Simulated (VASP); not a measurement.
**NMR shielding calculation, with input and output: Si (part 1 of 2)**

The run: NMR shielding calculation of Si (I4/mmm, 4 atoms in the cell). Method and program: Kohn-Sham DFT of a periodic cell, vdW-DF-cx, VASP PAW PBE potentials, recommended, no spin polarisation (VASP 6.6.1).

The structure derives from a Materials Project entry.

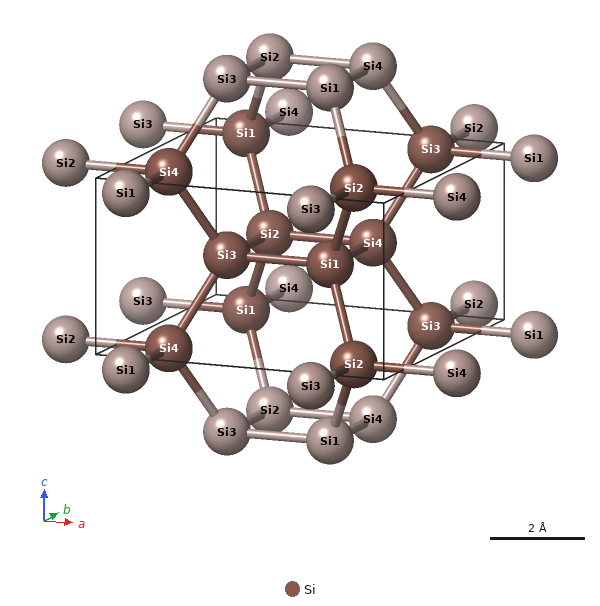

**Figure 1.** The structure (ball-and-stick view of the cell 2 times as large as that of the calculation, set on its symmetry axes, seen slightly off an axis; neighbours outside the cell are drawn fainter; atoms are numbered from 1 in the order of the input).

INCAR:
```
SYSTEM = Si
AGGAC = 0.0
ALGO = Normal
AMIX = 0.2
AMIX_MAG = 0.8
BMIX = 1E-4
BMIX_MAG = 1E-4
DQ = 0.001
EDIFF = 1E-8
ENCUT = 200
GGA = CX
ICHIBARE = 1
ISIF = 2
ISMEAR = -5
LASPH = .TRUE.
LCHARG = .FALSE.
LCHIMAG = .TRUE.
LNMR_SYM_RED = .TRUE.
LREAL = .FALSE.
LUSE_VDW = .TRUE.
LWAVE = .FALSE.
NELM = 100
PREC = Accurate
SIGMA = 0.2
```

KPOINTS:
```
k-points
0
G
  8 8 8
  0 0 0
```

POSCAR:
```
Si
1.0
   -3.3254442900      3.3254442900      1.9223856600
    3.3254442900     -3.3254442900      1.9223856600
    3.3254442900      3.3254442900     -1.9223856600
Si
4
Cartesian
   -2.1362583620      2.1362583620      1.9223856600
    2.1362583620     -2.1362583620      1.9223856600
    2.1362583620      2.1362583620      1.9223856600
    1.1891859280      1.1891859280      0.0000000000
```

Command:
```bash
cat potpaw_PBE.64/Si/POTCAR > POTCAR
mpirun -np 1 vasp_std > vasp.out
```

OSZICAR:
```
N       E                     dE             d eps       ncg     rms          rms(c)
DAV:   1     0.153991147618E+02    0.15399E+02   -0.34219E+03  1416   0.501E+02
DAV:   2    -0.160770467616E+02   -0.31476E+02   -0.29255E+02  2084   0.986E+01
DAV:   3    -0.172523849164E+02   -0.11753E+01   -0.11666E+01  1828   0.186E+01
DAV:   4    -0.172670142961E+02   -0.14629E-01   -0.14615E-01  1724   0.261E+00
DAV:   5    -0.172673272776E+02   -0.31298E-03   -0.31290E-03  1832   0.318E-01    0.885E+00
DAV:   6    -0.170828825878E+02    0.18444E+00   -0.83752E-02  1584   0.159E+00    0.712E+00
DAV:   7    -0.169074559682E+02    0.17543E+00   -0.69600E-01  1508   0.456E+00    0.140E+00
DAV:   8    -0.168929810831E+02    0.14475E-01   -0.87540E-02  1540   0.191E+00    0.437E-01
DAV:   9    -0.168928871844E+02    0.93899E-04   -0.43961E-03  1760   0.481E-01    0.143E-01
DAV:  10    -0.168921193540E+02    0.76783E-03   -0.15166E-03  1600   0.216E-01    0.810E-02
[... 252 further cycles ...]
RMM:   2    -0.533865628542E+02   -0.26626E+01   -0.28053E+00  2767   0.703E+00
RMM:   3    -0.534983845328E+02   -0.11182E+00   -0.20691E-01  2793   0.122E+00
RMM:   4    -0.535058567459E+02   -0.74722E-02   -0.14096E-02  2804   0.296E-01
RMM:   5    -0.535067164878E+02   -0.85974E-03   -0.34504E-03  2807   0.703E-02
RMM:   6    -0.535067761207E+02   -0.59633E-04   -0.10073E-04  2791   0.191E-02
RMM:   7    -0.535067806664E+02   -0.45457E-05   -0.10603E-05  2529   0.485E-03
RMM:   8    -0.535067812858E+02   -0.61944E-06   -0.18956E-06  2062   0.143E-03
RMM:   9    -0.535067813517E+02   -0.65892E-07   -0.19565E-07  1702   0.423E-04
RMM:  10    -0.535067813677E+02   -0.15935E-07   -0.77059E-08  1490   0.219E-04
RMM:  11    -0.535067813703E+02   -0.26883E-08   -0.54254E-09  1375   0.167E-04
       N       E                     dE             d eps       ncg     rms
RLQ:   1    -0.514472688649E-01   -0.51447E-01   -0.56674E-02  1672   0.127E+00
RLQ:   2    -0.538506587676E-01   -0.24034E-02   -0.76142E-03  2531   0.260E-01
RLQ:   3    -0.540540023988E-01   -0.20334E-03   -0.36088E-04  2512   0.472E-02
RLQ:   4    -0.540672735101E-01   -0.13271E-04   -0.29734E-05  2521   0.936E-03
RLQ:   5    -0.540683290876E-01   -0.10556E-05   -0.34379E-06  2070   0.238E-03
RLQ:   6    -0.540684224483E-01   -0.93361E-07   -0.12698E-07  1590   0.610E-04
RLQ:   7    -0.540684281971E-01   -0.57489E-08   -0.24324E-08  1325   0.248E-04
```

Parts of OUTCAR:
```
SYSTEM = Si
   AMIX = 0.2
   AMIX_MAG = 0.8
   EDIFF = 1E-8
   ENCUT = 200
   GGA = CX
   ISIF = 2
   ISMEAR = -5
   LASPH = .TRUE.
   LREAL = .FALSE.
   NELM = 100
   PREC = Accurate

 ion  position               nearest neighbor table
   1  0.821  0.179  0.000-   2 2.34   2 2.34   4 2.38   3 2.38
   2  0.179  0.821  0.000-   1 2.34   1 2.34   4 2.38   3 2.38
   3  0.821  0.821  0.642-   4 2.34   4 2.34   1 2.38   2 2.38
   4  0.179  0.179  0.358-   3 2.34   3 2.34   2 2.38   1 2.38

  LATTYP: Found a body centered tetragonal cell.
 ALAT       =     6.6508885800
 C/A-ratio  =     0.5780838566

  Lattice vectors:

 A1 = (  -3.3254442900,   3.3254442900,   1.9223856600)
 A2 = (   3.3254442900,  -3.3254442900,   1.9223856600)
 A3 = (   3.3254442900,   3.3254442900,  -1.9223856600)

Analysis of symmetry for initial positions (statically):
=====================================================================
 Subroutine PRICEL returns:
 Original cell was already a primitive cell.

 Routine SETGRP: Setting up the symmetry group for a
 body centered tetragonal supercell.

 Subroutine GETGRP returns: Found 16 space group operations
 (whereof 16 operations were pure point group operations)
 out of a pool of 16 trial point group operations.

The static configuration has the point symmetry D_4h.

Analysis of symmetry for dynamics (positions and initial velocities):
=====================================================================
 Subroutine PRICEL returns:
 Original cell was already a primitive cell.

 Routine SETGRP: Setting up the symmetry group for a
 body centered tetragonal supercell.

 Subroutine GETGRP returns: Found 16 space group operations
 (whereof 16 operations were pure point group operations)
 out of a pool of 16 trial point group operations.

The dynamic configuration has the point symmetry D_4h.

 Subroutine INISYM returns: Found 16 space group operations
 (whereof 16 operations are pure point group operations),
 and found     1 'primitive' translations

----------------------------------------------------------------------------------------

                                     Primitive cell

  volume of cell :      85.0354

  direct lattice vectors                    reciprocal lattice vectors
    -3.325444290  3.325444290  1.922385660     0.000000000  0.150355849  0.260093492
     3.325444290 -3.325444290  1.922385660     0.150355849  0.000000000  0.260093492
     3.325444290  3.325444290 -1.922385660     0.150355849  0.150355849  0.000000000

  length of vectors
     5.080622607  5.080622607  5.080622607     0.300425542  0.300425542  0.212635281

  position of ions in fractional coordinates (direct lattice)
     0.821198940  0.178801060  0.000000000
     0.178801060  0.821198940  0.000000000
     0.821198940  0.821198940  0.642397880
     0.178801060  0.178801060  0.357602120

  ion indices of the primitive-cell ions
   primitive index   ion index
                 1           1
                 2           2
                 3           3
                 4           4

----------------------------------------------------------------------------------------

 KPOINTS: k-points

Automatic generation of k-mesh.
 Grid dimensions read from file:
 generate k-points for:    8    8    8

 Generating k-lattice:

  Cartesian coordinates                     Fractional coordinates (reciprocal lattice)
     0.000000000  0.018794481  0.032511687     0.125000000  0.000000000 -0.000000000
     0.018794481  0.000000000  0.032511687     0.000000000  0.125000000 -0.000000000
     0.018794481  0.018794481  0.000000000     0.000000000  0.000000000  0.125000000

  Length of vectors
     0.037553193  0.037553193  0.026579410

  Shift w.r.t. Gamma in fractional coordinates (k-lattice)
     0.000000000  0.000000000  0.000000000

 TETIRR: Found   1176 inequivalent tetrahedra from     3072

 Subroutine IBZKPT returns following result:
 ===========================================

 Found     59 irreducible k-points:

 Following reciprocal coordinates:
            Coordinates               Weight
  0.000000  0.000000  0.000000      1.000000
  0.125000  0.000000  0.000000      8.000000
  0.250000  0.000000  0.000000      8.000000
  0.375000  0.000000  0.000000      8.000000
  0.500000  0.000000  0.000000      4.000000
  0.125000  0.125000  0.000000      8.000000
  0.250000  0.125000  0.000000     16.000000
  0.375000  0.125000  0.000000     16.000000
  0.500000  0.125000  0.000000     16.000000
 -0.375000  0.125000  0.000000     16.000000
 -0.250000  0.125000  0.000000     16.000000
 -0.125000  0.125000  0.000000      4.000000
  0.250000  0.250000  0.000000      8.000000
  0.375000  0.250000  0.000000     16.000000
  0.500000  0.250000  0.000000     16.000000
 -0.375000  0.250000  0.000000     16.000000
 -0.250000  0.250000  0.000000      4.000000
  0.375000  0.375000  0.000000      8.000000
  0.500000  0.375000  0.000000     16.000000
 -0.375000  0.375000  0.000000      4.000000
  0.500000  0.500000  0.000000      2.000000
  0.125000  0.125000  0.125000      8.000000
  0.250000  0.125000  0.125000     16.000000
  0.375000  0.125000  0.125000      8.000000
 [... further k-points ...]
   k-points           NKPTS =     59   k-points in BZ     NKDIM =     59   number of bands    NBANDS=     12
   number of dos      NEDOS =    301   number of ions     NIONS =      4
   total plane-waves  NPLWV =  13824
   dimension x,y,z NGX =    24 NGY =   24 NGZ =   24
   dimension x,y,z NGXF=    48 NGYF=   48 NGZF=   48
   ions per type =               4
   NGX,Y,Z   is equivalent  to a cutoff of   7.85,  7.85,  7.85 a.u.
   NGXF,Y,Z  is equivalent  to a cutoff of  15.71, 15.71, 15.71 a.u.
 SYSTEM =  Si
   PREC   = accura    normal or accurate (medium, high low for compatibility)
   ISTART =      0    job   : 0-new  1-cont  2-samecut
   ICHARG =      2    charge: 1-file 2-atom 10-const
   ISPIN  =      1    spin polarized calculation?
   LNONCOLLINEAR =      F non collinear calculations
   LSORBIT =      F    spin-orbit coupling
   LASPH  =      T    aspherical Exc in radial PAW
   ENCUT  =  200.0 eV  14.70 Ry    3.83 a.u.   5.86  5.86  5.86*2*pi/ulx,y,z
   NELM   =    100;   NELMIN=  2; NELMDL= -5     # of ELM steps
   EDIFF  = 0.1E-07   stopping-criterion for ELM
   LREAL  =      F    real-space projection
   EDIFFG = 0.1E-06   stopping-criterion for IOM
   NSW    =      0    number of steps for IOM
   IBRION =     -1    ionic relax: 0-MD 1-quasi-New 2-CG
   NFREE  =      0    steps in history (QN), initial steepest desc. (CG)
   ISIF   =      2    stress and relaxation
   ISYM   =      2    0-nonsym 1-usesym 2-fastsym
   POTIM  = 0.5000    time-step for ionic-motion
   TEBEG  =    0.0;   TEEND  =   0.0 temperature during run
   PSTRESS=    0.0 pullay stress
   NELECT =      16.0000    total number of electrons
   NUPDOWN=      -1.0000    fix difference up-down
   EMIN   =  10.00;   EMAX   =-10.00  energy-range for DOS
   EFERMI =   0.00;   METHOD = LEGACY
   ISMEAR =    -5;   SIGMA  =   0.20  broadening in eV -4-tet -1-fermi 0-gaus
   EFERMI_NEDOS =   21; number of points for ismear=-14 and -15
   IALGO  =     38    algorithm
   IMIX   =      4    mixing-type and parameters
     AMIX     =   0.20;   BMIX     =  0.00
     AMIX_MAG =   0.80;   BMIX_MAG =  0.00
  volume/ion in A,a.u.               =      21.26       143.46
  Fermi-wavevector in a.u.,A,eV,Ry     =   0.938098  1.772748 11.973506  0.880028
  Thomas-Fermi vector in A             =   2.065276
   LORBIT       =      0    0 simple, 1 ext, 2 COOP (PROOUT), +10 PAW based schemes
   GGA     = CX    functional components
   LHFCALC =     F    Hartree Fock is set to
   AEXX    =    0.0000 exact exchange contribution
   IVDW_NL    =     1    kernel type
   BPARAM     = 6.3000
   IVDW    =     0    specifies the selected vdW correction
   LEPSILON=     F    determine dielectric tensor
   LRPA    =     F    only Hartree local field effects (RPA)
 non-spin polarized calculation
 Fermi weights with tetrahedron method with Bloechl corrections
  energy-cutoff  :      200.00
  volume of cell :       85.04
 maximum number of plane-waves:       562
   NGX = 11   NGY = 11   NGZ = 11

 number of electron      15.9999998 magnetization

 Free energy of the ion-electron system (eV)
  ---------------------------------------------------
  ext. energy  EPLUGINS =         0.00000000
  ---------------------------------------------------
  free energy    TOTEN  =       -16.89211565 eV
```

The VASP run behind this (4 atoms in its input) took 4 min of wall time on one MPI rank of Intel Xeon Platinum 8559C (Emerald Rapids). The host was shared with other jobs, which can slow a run.
